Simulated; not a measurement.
# Structure of I₂

I₂ (space group Im3̄m, No. 229), with a = 4.027 Å. This is the relaxed structure, by PBEsol.

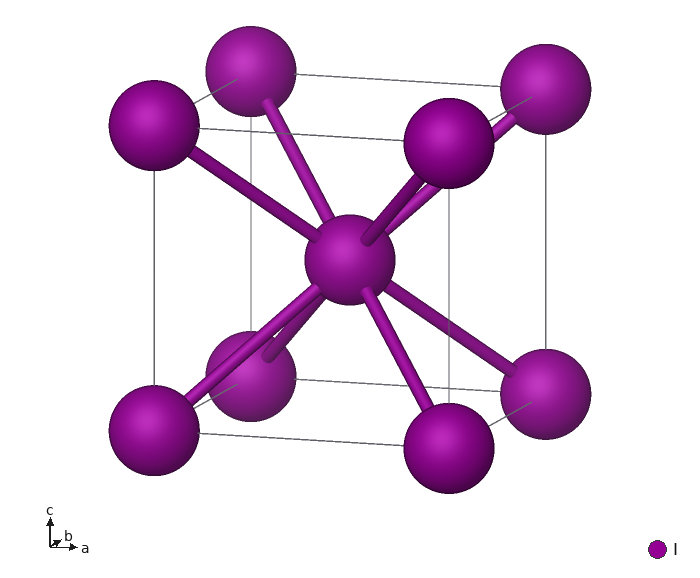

The frame is the conventional cell.

Each I has eight I neighbours, 3.49 Å away, at the corners of a regular cube. Taken together, the bonds run through the whole crystal in three dimensions.

The conventional cell holds 2 formula units in 65.3 Å³, which makes a density of 6.46 g/cm³. Whether I₂ takes this structure at room conditions isn't tested here.

The underlying crystal structure is not the ambient form of I₂, or its cell was measured under non-ambient conditions.

Measured cost: 3.2 s on 4 threads of AMD EPYC 7B13 (Zen 3), shared host (cell relaxation, PBEsol, I, 2 atoms, k-mesh 12×12×12, cutoff 420 eV).
